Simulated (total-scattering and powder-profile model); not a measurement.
# BBr₃: one structure, two pair distribution functions

BBr₃, hexagonal, space group P6₃/m (No. 176), with a = 6.430 Å and c = 6.847 Å. Both functions were computed from this structure, cut at Q = 27 Å⁻¹.

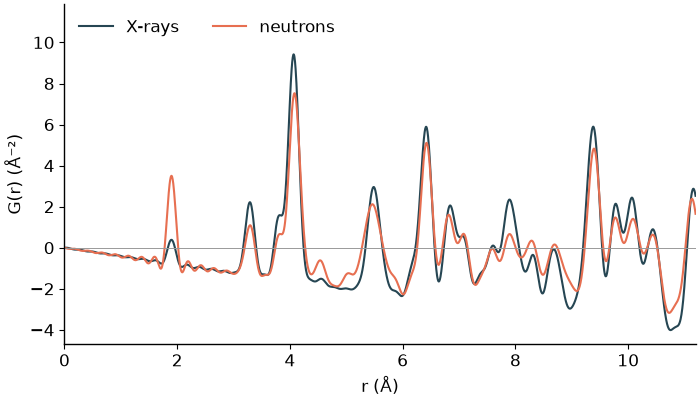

Every pair of atoms contributes at the same distance to both curves, but not with the same weight, since it counts by the product of what both atoms scatter. B–B pairs, nearest at 5.05 Å, have a weight of 0.03 with X-rays and 0.68 with neutrons (1 would be a pair of average scatterers). X-rays weigh atoms by their electrons (Br 35 and B 5), neutrons by nuclear scattering lengths (Br 6.8 fm and B 5.3 fm).
